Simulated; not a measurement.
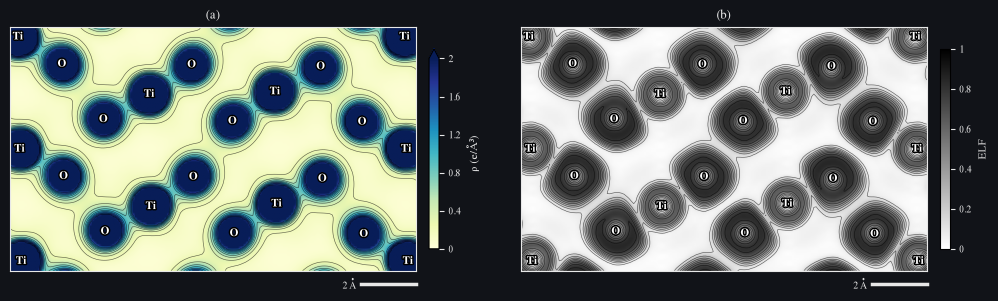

Figure. TiO2. (a) valence pseudo-density; (b) electron localisation function on the (010) plane of the conventional cell.

Space group C2/m; a structure from a database of computed crystals, not necessarily the ambient phase; computed pressure about 30 GPa in this cell.

Computed with Kohn-Sham DFT of a periodic cell, LDA, built-in PAW.

In a PAW calculation such maps are meaningful between the atoms, not at the nuclei.

What do the fields say about this system?

Answer. The section cuts through Ti and O sites. Ti–O (1.88 Å): ρ is about 0.85 e/Å³ halfway; the ELF peaks at about 0.85 in the valence shell of O, 0.6 Å from its nucleus, and is about 0.20 at the midpoint; no shared electron pair shows on this line. Between the atoms the lowest density in this plane is 0.03 e/Å³. The features right at Ti lie inside the PAW spheres, where the map follows smoothed inner orbitals and isn't to be read closely.

Metal or insulator at this level of theory?

Answer. It is gapped, with a Kohn–Sham gap of 2.1 eV on the k-point mesh (the band edges may lie off the mesh, which would make the gap smaller).

Timing: a run of the LDA cell relaxation behind this (9 atoms in its input) needed 2.7 min (wall time) on 4 threads of AMD EPYC 7R43 (Zen 3), with a peak memory of 0.59 GiB. The command was `dft run input.yaml --threads 4 --pin off --max-ram 11264MiB --backend cpu --events-out ev --progress --plain --runs-dir out`. The host was shared, and the program was a development build.
